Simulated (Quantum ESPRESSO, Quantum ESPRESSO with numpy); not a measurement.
# AgCl (Chlorargyrite): Seebeck coefficient, 300 K against p-type doping, fitted and tested on a withheld row

The database entry behind the starting cell differs from later determinations by our own check (an axis about 1.4 % short against later determinations), so it need not match the best structure at ambient conditions.

System: AgCl (Chlorargyrite), 1 Ag and 1 Cl in the cell, space group Fm-3m. Cell as run: a = 3.868, b = 3.868, c = 3.868 Å, angles 60.0, 60.0, 60.0°, 2 atoms. From the study “Band extrema and thermoelectric coefficients of AgCl (Chlorargyrite)”.

Method: DFT LDA, scalar-relativistic, plane waves, PseudoDojo norm-conserving pseudopotentials (Quantum ESPRESSO 7.5). Settings shared by all rows: cutoff 86 Ry. Semilocal functionals usually give gaps that are too small, and light masses that are too light along with them. Spin–orbit coupling is left out, which can shift and split bands of the heavier elements.

Mean of the diagonal.

The table, with one value held back:

```
p-type doping (cm⁻³)  Seebeck coefficient, 300 K (μV/K)
            1.000e17                              926.8
            1.000e18                              728.5
            3.000e18                              633.9
            1.000e19                              530.3
            3.000e19                                  ?
            1.000e20                              334.3
            3.000e20                              244.6
            1.000e21                              154.7
```

**Question.** Fit the rows given and predict the Seebeck coefficient, 300 K at p-type doping = 3.000e19 cm⁻³.

**Law.** For a non-degenerate semiconductor the Seebeck coefficient moves by (k/e) ln 10 = 198 μV/K for each decade of carriers, a straight line in log10 n. Only rows with |S| over 200 μV/K (a picked bound, near the onset of degeneracy) and past any maximum of |S| are used. In symbols, S = c0 + c1 log10 n, with Seebeck coefficient, 300 K in μV/K.

**Fit.** Least squares on 6 rows: the means are 18.8257 for log10 n and 566.4 for the value; the sums about the means are Sxx = 8.27271 and Sxy = -1625.6. So c1 = Sxy/Sxx = -196.502 and c0 = 566.4 − c1 × 18.8257 = 4265.68.

```
p-type doping (cm⁻³)  log10 n  computed     fit  computed − fit
            1.000e17       17     926.8  925.15            1.65
            1.000e18       18     728.5  728.64           -0.14
            3.000e18   18.477     633.9  634.91           -1.01
            1.000e19       19     530.3  532.14           -1.84
            1.000e20       20     334.3  335.64           -1.34
            3.000e20   20.477     244.6  241.91            2.69
```

The slope is -197 μV/K a decade, 99 % of the non-degenerate 198.

**Prediction.** At p-type doping = 3.000e19 cm⁻³, log10 n = 19.477, so the law predicts 438.41 μV/K. The computed value is 436.2 μV/K, 2.21 below the prediction (0.5 % of it). The row lies between fitted rows, so this is an interpolation. The miss is 1.3 times the rms residual of the fit, 1.64.

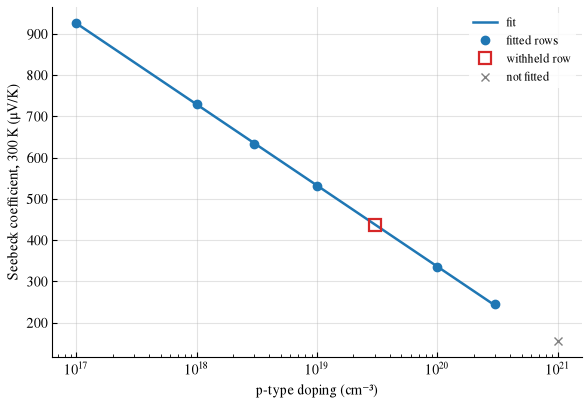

The rows, the fitted law and the withheld row.

Measured cost of this study's runs, whether or not they are used above (Quantum ESPRESSO's pw.x, LDA, AgCl, 2 atoms, cutoff 86 Ry), all on 8 MPI ranks of Arm Neoverse V2, shared host:

| run | k-mesh | dense mesh | wall time |
| --- | --- | --- | --- |
| SCF | 6×6×6 | – | 2.5 s |
| SCF | 8×8×8 | – | 5 s |
| states at fixed density | 20×20×20 | 20×20×20 | 21 s |
| bands at fixed density | – | – | 10 s |

Each time is that of one step. Some steps read the files of earlier runs, which need not all be listed here.

[Launcher and loader lines and one remark on files are left out of these logs.]

[Logs are printed without paths, hosts, clocks, repeated set-up lines and the standing remarks that a program may print on its own settings, such as how far it seeks lower states.]

[Hosts, paths, dates, database ids (printed as entryN), source tags and the programs' standing remarks are cut or masked in the printed files.]
